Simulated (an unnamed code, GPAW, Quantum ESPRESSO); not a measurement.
# Monolayer MgCl2: surface electronic structure, part 7 of 8

Wanted: the bands by layer, the work function or ionisation potential, and valence spectra of monolayer MgCl2.

unnamed code, Quantum ESPRESSO 7.5 and GPAW 26.7.0; DFT, LDA, plane-wave PAW, default files, scalar-relativistic (the session's first sound run).

So far. Step 2 (The crystal that the slab is cut from): At this lattice the functional leaves a pressure of -3.1 GPa, which narrows the bands against the functional's own equilibrium. Step 4 (Layer-resolved bands, DOS and potential): The largest force component on a free atom is 0.078 eV/Å. The relaxation held a dispersion term that this run leaves out, so the two needn't agree; the term doesn't enter the levels.

## Step 9: GPAW, plane waves

This step: DFT, LDA, PAW datasets of GPAW, plane waves, scalar-relativistic (GPAW 26.7.0).

GPAW, with its own PAW datasets and plane waves, is a further check on the main run's cell.

File run.py:

```python
import json
import numpy as np
from ase import Atoms
from ase.parallel import paropen
from gpaw import GPAW, PW, FermiDirac, Mixer, MixerDif, setup_paths

atoms = Atoms(['Cl', 'Cl', 'Mg', 'Mg', 'Cl', 'Cl'],
              cell=[[6.058625, 0.0, 0.0], [0.0, 3.454654, 0.0], [0.0, 0.0, 18.554065]],
              scaled_positions=[[0.25, -0.0, 0.595046], [0.75, 0.5, 0.560539], [0.5, 0.0, 0.5], [-0.0, 0.0, 0.5], [0.25, 0.5, 0.439461], [0.75, -0.0, 0.404954]],
              pbc=(True, True, True))
params = dict(mode=PW(420),
              xc='LDA',
              kpts={'size': (4, 8, 1), 'gamma': True},
              occupations=FermiDirac(0.02),
              nbands=-10,
              maxiter=200,
              txt='gs.txt',
              mixer=Mixer(0.05, 8, 80))
atoms.calc = calc = GPAW(**params)
atoms.get_potential_energy()
ef = calc.get_fermi_level()
nk, ns = len(calc.get_ibz_k_points()), calc.get_number_of_spins()
out = dict(free=atoms.get_potential_energy(force_consistent=True), ef=ef, nel=calc.get_number_of_electrons(), cell=atoms.cell[:], frac=atoms.get_scaled_positions(wrap=False),
           eig=[[calc.get_eigenvalues(k, s) for k in range(nk)] for s in range(ns)], forces=atoms.get_forces(apply_constraint=False))
out['v'] = calc.get_electrostatic_potential().mean(axis=(0, 1))
out['site_potential'] = calc.get_atomic_electrostatic_potentials()
dos = calc.dos(shift_fermi_level=False)
e = ef + np.arange(-30, 12, 0.05)
out['e'], out['dos'] = e - ef, dos.raw_dos(e, width=0.12)
kpts = [[0.5, 0.0, 0.0], [0.4375, 0.0, 0.0], [0.375, 0.0, 0.0], [0.3125, 0.0, 0.0], ..., [0.5, 0.03125, 0.0]]  # list cut here
bands = calc.fixed_density(kpts=kpts, symmetry='off', txt='bands.txt', convergence={'bands': -2})
out['band_e'] = [[bands.get_eigenvalues(k, s) for k in range(len(kpts))] for s in range(ns)]
bands.write('bands.gpw', mode='all')
with paropen('out.json', 'w') as f:
    json.dump(out, f, default=lambda a: a.tolist())
```

Run with:

```
$ OMP_NUM_THREADS=1 mpirun -n 4 gpaw python run.py > run.log
```

Output:

```text
__  _  _
 | _ |_)|_||  |
 |__||  | ||/\| - 26.7.0

units:  Angstrom and eV
cores:  4
OpenMP: True

Versions:

Paths:

Git-hashes:

OMP_NUM_THREADS: 1

Environment variables:
  GPAW_CPUPY:          False
  GPAW_DEBUG:          False
  GPAW_MPI_BACKEND:    cgpaw
  GPAW_MPI_OPTIONS:    None
  GPAW_NO_C_EXTENSION: False
  GPAW_NO_GPU_MPI:     False
  GPAW_TRACE:          False
  GPAW_USE_GPUS:       False

Input parameters:
  mode=PW(ecut=420.0),
  kpts=MonkhorstPack(size=(4, 8, 1), gamma=True),
  maxiter=200,
  mixer=Pulay(name='pulay', nmaxold=8, beta=0.05, weight=80, sigma=0.015, g_ss=None),
  nbands=-10,
  occupations=Occupations(name='fermi-dirac', width=0.02, fixmagmom=False),
  xc=XC(name='LDA')

Diagonalizing LCAO Hamiltonian
Converting LCAO to pw mode
   .--------------.
  /|              |
 * |              |
 | |              |
 | |              |
 | |              |
 | |              |
 | |              |
 | |              |
 | |              |
 | |              |
 | | Cl      Cl   |
 | |              |
 Mg|    Mg        |
 | |  Cl          |
 | |              |
 | |        Cl    |
 | |              |
 | |              |
 | |              |
 | |              |
 | |              |
 | |              |
 | .--------------.
 |/              /
 *--------------*

Atoms  # Å, Bohr magnetons
|   | symbol |        x |        y |         z |    initial magnetic moments |
|---|--------|----------|----------|-----------|-----------------------------|
| 0 |     Cl | 1.514656 | 0.000000 | 11.040522 | ( 0.0000,  0.0000,  0.0000) |
| 1 |     Cl | 4.543969 | 1.727327 | 10.400277 | ( 0.0000,  0.0000,  0.0000) |
| 2 |     Mg | 3.029313 | 0.000000 |  9.277033 | ( 0.0000,  0.0000,  0.0000) |
| 3 |     Mg | 0.000000 | 0.000000 |  9.277033 | ( 0.0000,  0.0000,  0.0000) |
| 4 |     Cl | 1.514656 | 1.727327 |  8.153788 | ( 0.0000,  0.0000,  0.0000) |
| 5 |     Cl | 4.543969 | 0.000000 |  7.513543 | ( 0.0000,  0.0000,  0.0000) |

Unit cell  # Å
| periodic |        x |        y |         z |   lengths |    angles |
|----------|----------|----------|-----------|-----------|-----------|
|      yes | 6.058625 | 0.000000 |  0.000000 |  6.058625 | 90.000000 |
|      yes | 0.000000 | 3.454654 |  0.000000 |  3.454654 | 90.000000 |
|      yes | 0.000000 | 0.000000 | 18.554065 | 18.554065 | 90.000000 |

Number of symmetries: 4
Symmetry operations  # r_c * U_cc + t_c -> r_c
|   | kind |            matrix            |
|---|------|------------------------------|
| 0 |  E   |  1, 0, 0,  0, 1, 0,  0, 0, 1 |
| 1 |  σ   |  1, 0, 0,  0,-1, 0,  0, 0, 1 |
| 2 |  C2  | -1, 0, 0,  0, 1, 0,  0, 0,-1 |
| 3 |  i   | -1, 0, 0,  0,-1, 0,  0, 0,-1 |

BZ-sampling:
  Number of BZ points: 32
  Number of IBZ points: 15

  Monkhorst-Pack size: [4, 8, 1]
  Monkhorst-Pack shift: [0.125, 0.0625, 0.0]

K-points  # in reciprocal-cell coordinates
|     |                                coordinates |     weight |
|-----|--------------------------------------------|------------|
|   0 | (  0.00000000,   0.00000000,   0.00000000) | 0.03125000 |
|   1 | (  0.00000000,   0.12500000,   0.00000000) | 0.06250000 |
|   2 | (  0.00000000,   0.25000000,   0.00000000) | 0.06250000 |
|   3 | (  0.00000000,   0.37500000,   0.00000000) | 0.06250000 |
|   4 | (  0.00000000,   0.50000000,   0.00000000) | 0.03125000 |
|   5 | (  0.25000000,   0.00000000,   0.00000000) | 0.06250000 |
|   6 | (  0.25000000,   0.12500000,   0.00000000) | 0.12500000 |
|   7 | (  0.25000000,   0.25000000,   0.00000000) | 0.12500000 |
|   8 | (  0.25000000,   0.37500000,   0.00000000) | 0.12500000 |
|   9 | (  0.25000000,   0.50000000,   0.00000000) | 0.06250000 |
| ... |                                            |            |
|  14 | (  0.50000000,   0.50000000,   0.00000000) | 0.03125000 |

Plane wave coefficients: 7608
Cutoff: 420.0 eV

Spin-components: 1 (collinear spins)
Bands:           34
Projectors:      30
Spin-degeneracy: 2
Datatype:        complex128

  Storage: CPU
  Wave functions: 61_991_520 bytes (15_497_880 per core)
  Projectors: 45_582_000 bytes (11_395_500 per core)

Parallelization:
  kpt:    4
  domain: 1
  band:   1

Density:
  Valence electrons: 48.0
  Components: 1
  Grid points: [30 18 90]
  Charge: 0.0  # |e|

Potential:
  Grid points: [30 18 90]

species:
  Cl:
    name:    Chlorine
    Z:       17.0
    valence: 7
    core:    10
    charge:  0.0  # [|e|]
    file:    Cl.LDA.gz
    compensation charges:
      type: gauss
      rc: 0.25  # [Å]
      lmax: 2
    cutoffs:
      filter: 1.40  # [Å]
      core: 1.49  # [Å]
    projectors
    | kind |    occ | energy [eV] | rcut [Å] |
    |------|--------|-------------|----------|
    |   3s |  2.000 |     -20.688 |    0.794 |
    |   3p |  5.000 |      -8.701 |    0.794 |
    |    s |        |       6.523 |    0.794 |
    |    p |        |      18.511 |    0.794 |
    |    d |        |       0.000 |    0.794 |

    Using partial waves for Cl as LCAO basis

  Mg:
    name:    Magnesium
    Z:       12.0
    valence: 10
    core:    2
    charge:  0.0  # [|e|]
    file:    Mg.LDA.gz
    compensation charges:
      type: gauss
      rc: 0.33  # [Å]
      lmax: 2
    cutoffs:
      filter: 1.86  # [Å]
      core: 0.54  # [Å]
    projectors
    | kind |    occ | energy [eV] | rcut [Å] |
    |------|--------|-------------|----------|
    |   2s |  2.000 |     -79.291 |    1.090 |
    |   3s |  2.000 |      -4.782 |    1.090 |
    |   2p |  6.000 |     -46.725 |    1.085 |
    |   3p |  0.000 |      -1.374 |    1.085 |
    |    d |        |       0.000 |    1.037 |

    Using partial waves for Mg as LCAO basis

Reference energy: -60930.978567  # eV

eigensolver:
  PPCG
  Converge bands: occupied
  niter=2

density mixing:
  Pulay-Mixer
  Linear mixing parameters: 0.05
  Old densities: 8
  Fourier metric: weight=80, sigma=0.015

occupation numbers:
  Fermi-Dirac:
    width: 0.0200  # eV

poisson solver:
  ecut: 3360.0  # eV

xc functional:
  name: None

convergence criteria:
- Maximum [total energy] change in last 3 cyles: 0.0005 eV / valence electron
- Maximum integral of absolute [dens]ity change: 0.0001 electrons / valence electron
- Maximum integral of absolute [eigenst]ate change: 4e-08 eV^2 / valence electron
maximum number of iterations: 200

SCF iterations
|iter     |      energy | eigst |  dens |
|---------|-------------|-------|-------|
|iter:   1|  -23.699093 | -0.15 |       |
|iter:   2|  -23.613176 | -1.35 | -1.29 |
|iter:   3|  -23.086252 | -1.36 | -1.32 |
|iter:   4|  -23.031080 | -1.90 | -1.59 |
|iter:   5|  -23.012383 | -1.99 | -1.71 |
|iter:   6|  -23.010474c| -2.66 | -2.13 |
|iter:   7|  -23.003140c| -3.13 | -2.23 |
|iter:   8|  -23.003249c| -3.85 | -2.85 |
|iter:   9|  -23.003063c| -4.22 | -2.92 |
|iter:  10|  -23.003081c| -4.52 | -3.45 |
|iter:  11|  -23.003053c| -4.88 | -3.52 |
|iter:  12|  -23.003053c| -5.35 | -4.06c|
|iter:  13|  -23.003053c| -5.65 | -4.16c|
|iter:  14|  -23.003053c| -5.99 | -4.40c|
|iter:  15|  -23.003053c| -6.28 | -4.96c|
|iter:  16|  -23.003053c| -6.61 | -4.90c|
|iter:  17|  -23.003053c| -6.91 | -5.49c|
|iter:  18|  -23.003053c| -7.23 | -5.65c|
|iter:  19|  -23.003053c| -7.46c| -5.71c|

Converged in 19 steps
Energy contributions relative to reference atoms: (reference = -60930.978567)

Energy contributions:
  Kinetic:          24.929653
  Coulomb:         -21.613886
  Zero:             -0.165173
  External:          0.000000
  Xc:              -26.153647
  Entropy:          -0.000000
  Spinorbit:         0.000000
  ----------------------------
  Free energy:     -23.003053
  Extrapolated:    -23.003053

dipole moment: (-8.761457, -35.869443, 0.000044)  # |e|*Ang

Fermi level: -2.261
Eigenvalues  # (at kpt = [0.000, 0.000, 0.000])
| band index |      eig [eV] | occ [0-2] |
|------------|---------------|-----------|
|          0 |       -78.210 |     2.000 |
|        ... |               |           |
|         16 |        -6.757 |     2.000 |
|         17 |        -6.494 |     2.000 |
|         18 |        -5.944 |     2.000 |
|         19 |        -5.804 |     2.000 |
|         20 |        -5.672 |     2.000 |
|         21 |        -5.646 |     2.000 |
|         22 |        -4.637 |     2.000 |
|         23 |        -4.444 |     2.000 |
|         24 |         0.158 |     0.000 |
|         25 |         1.155 |     0.000 |
|         26 |         1.702 |     0.000 |
|         27 |         1.896 |     0.000 |
|         28 |         2.623 |     0.000 |
|         29 |         2.736 |     0.000 |
|         30 |         3.479 |     0.000 |
|         31 |         3.581 |     0.000 |
|        ... |               |           |
|         33 |         4.733 |     0.000 |

Gap: 4.602 eV
Transition (v -> c):
  (s=0, k=0, n=23, [0.00, 0.00, 0.00]) -> (s=0, k=0, n=24, [0.00, 0.00, 0.00])
No difference between direct/indirect transitions

Forces  # eV/Ang
|        x |       y |        z |
|----------|---------|----------|
|  0.00001 | 0.00000 |  0.08418 |  # Cl   0
| -0.00001 | 0.00000 |  0.05513 |  # Cl   1
|  0.00000 | 0.00000 |  0.00000 |  # Mg   2
|  0.00000 | 0.00000 |  0.00000 |  # Mg   3
|  0.00001 | 0.00000 | -0.05513 |  # Cl   4
| -0.00001 | 0.00000 | -0.08418 |  # Cl   5

```

Numbers from this step:

- free energy: -23.00 eV
- Fermi energy: -2.261 eV
- gap on the k-mesh: 4.602 eV
- ionisation potential, upper face: 7.519 eV
- upper vacuum level less the lowest empty level (Kohn–Sham affinity): 2.917 eV
- ionisation potential, lower face: 7.519 eV

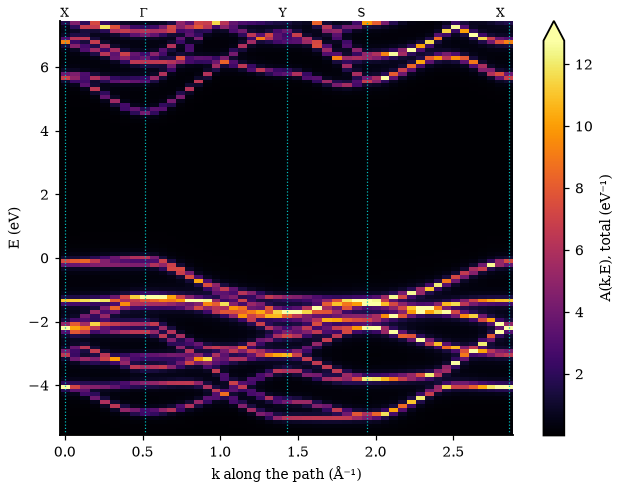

A(k,E), total over k along the path and E. Zero: valence-band maximum.

Peaks of A(k,E) at the labelled points: for each region the eleven nearest the zero at most, each over 6 % of that point's highest, and the highest may be left out; weight and spread sum the levels within three half widths or 0.3 eV, so near peaks share levels. Peaks of the spectral function, the first 40 of 113 rows:

| point | weight on | E (eV) | A (1/eV) | weight near the peak | rms spread of levels (eV) |
| --- | --- | --- | --- | --- | --- |
| X | total | -4.04 | 12.77 | 2 | 0 |
| X | total | -3.02 | 12.48 | 2 | 0 |
| X | total | -2.18 | 22.37 | 4 | 0.019 |
| X | total | -1.36 | 12.86 | 2 | 0 |
| X | total | -0.16 | 12.59 | 2 | 0 |
| X | total | 5.72 | 12.56 | 2 | 0 |
| X | total | 6.8 | 12.71 | 2 | 0 |
| X | top | -4.04 | 2.917 | 0.456 | 0 |
| X | top | -3.02 | 3.214 | 0.514 | 0 |
| X | top | -2.2 | 6.35 | 1.122 | 0.018 |
| X | top | -1.36 | 4.217 | 0.656 | 0 |
| X | top | -0.16 | 5.447 | 0.866 | 0 |
| X | top | 5.72 | 2.243 | 0.356 | 0 |
| X | top | 6.8 | 2.629 | 0.412 | 0 |
| X | middle | -4.04 | 3.376 | 0.53 | 0 |
| X | middle | -3.02 | 2.499 | 0.402 | 0 |
| X | middle | -2.16 | 2.28 | 0.393 | 0.016 |
| X | middle | -1.36 | 1.662 | 0.259 | 0 |
| X | middle | 5.72 | 4.098 | 0.653 | 0 |
| X | middle | 6.8 | 4.56 | 0.721 | 0 |
| Γ | total | -3.96 | 6.351 | 1 | 0 |
| Γ | total | -3.46 | 6.404 | 1 | 0 |
| Γ | total | -3.12 | 6.393 | 1 | 0 |
| Γ | total | -2.32 | 6.666 | 2 | 0.132 |
| Γ | total | -2.06 | 6.628 | 2 | 0.132 |
| Γ | total | -1.5 | 7.589 | 4 | 0.119 |
| Γ | total | -1.36 | 8.55 | 4 | 0.119 |
| Γ | total | -1.22 | 12.86 | 4 | 0.119 |
| Γ | total | -0.2 | 6.775 | 2 | 0.097 |
| Γ | total | 0 | 6.789 | 2 | 0.097 |
| Γ | total | 4.6 | 6.404 | 1 | 0 |
| Γ | top | -3.96 | 1.706 | 0.269 | 0 |
| Γ | top | -3.46 | 1.731 | 0.271 | 0 |
| Γ | top | -3.12 | 1.721 | 0.27 | 0 |
| Γ | top | -2.32 | 1.143 | 0.332 | 0.132 |
| Γ | top | -2.06 | 1.107 | 0.332 | 0.132 |
| Γ | top | -1.5 | 2.34 | 1.273 | 0.119 |
| Γ | top | -1.36 | 2.62 | 1.273 | 0.119 |
| Γ | top | -1.22 | 4.219 | 1.273 | 0.119 |
| Γ | top | -0.2 | 2.845 | 0.835 | 0.097 |

From the valence-band maximum. Planar mean, electrostatic potential against z:

| z (Å) | planar mean, electrostatic potential (eV) |
| --- | --- |
| 0 | 7.52 |
| 1 | 7.52 |
| 2 | 7.52 |
| 3 | 7.52 |
| 4 | 7.52 |
| 5 | 7.51 |
| 6 | 7.38 |
| 7 | 3.39 |
| 8 | -6.93 |
| 9 | -5.06 |
| 10 | -3.63 |
| 11 | -5.54 |
| 12 | 6.58 |
| 13 | 7.49 |
| 14 | 7.52 |
| 15 | 7.52 |
| 16 | 7.52 |
| 17 | 7.52 |
| 18 | 7.52 |

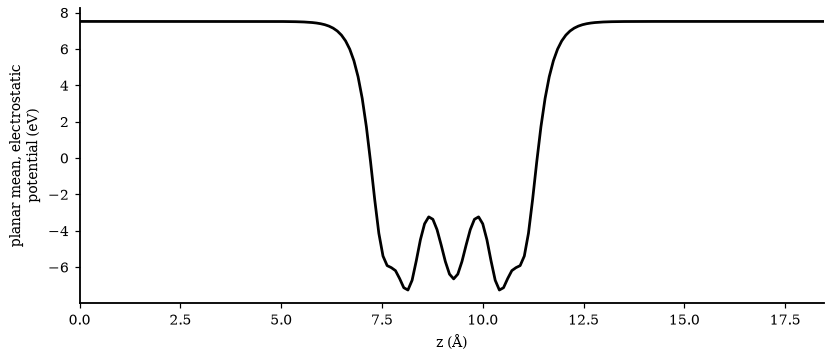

Planar mean, electrostatic potential against z.

The DOS has structure finer than the step of the table below, so its rows give means over 1 eV, whole bins alone (the curve runs from -16.2 to 7.98 eV). Peaks (eV: height): -14.4: 7.05, -13.2: 13.1, -4.0: 5.29, -3.1: 6.04, -1.4: 13.2, -0.4: 4.13, 6.3: 6.17.

DOS against E, zero at the valence-band maximum; means over each step:

| E (eV) | DOS (states/eV/cell) |
| --- | --- |
| -15 | 1.84 |
| -14 | 2.31 |
| -13 | 3.85 |
| -12 | 0 |
| -11 | 0 |
| -10 | 0 |
| -9 | 0 |
| -8 | 0 |
| -7 | 0 |
| -6 | 0 |
| -5 | 1.51 |
| -4 | 4.18 |
| -3 | 4.90 |
| -2 | 6.74 |
| -1 | 5.38 |
| 0 | 1.29 |
| 1 | 0 |
| 2 | 0 |
| 3 | 0 |
| 4 | 0.0106 |
| 5 | 0.505 |
| 6 | 3.89 |
| 7 | 4.92 |

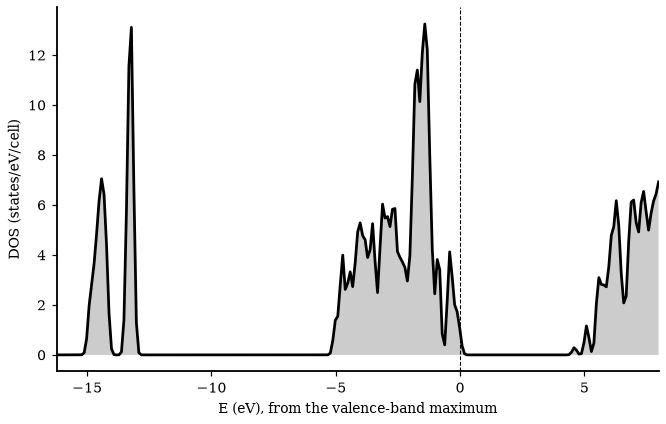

DOS, plotted against E.

Levels are drawn here with a half width of 0.05 eV, so heights of A(k,E) don't compare between steps with other widths.

[end of part 7 of 8]

[Logs are printed without paths, hosts, clocks, repeated set-up lines and the standing remarks that a program may print on its own settings, such as how far it seeks lower states.]

[Hosts, paths, dates, database ids (printed as entryN), source tags and the programs' standing remarks are cut or masked in the printed files.]

[Maps of the electrostatic potential energy from the unnamed code leave out the sawtooth potential of an applied field or a dipole correction, so their vacuum need not be flat; work functions include it.]
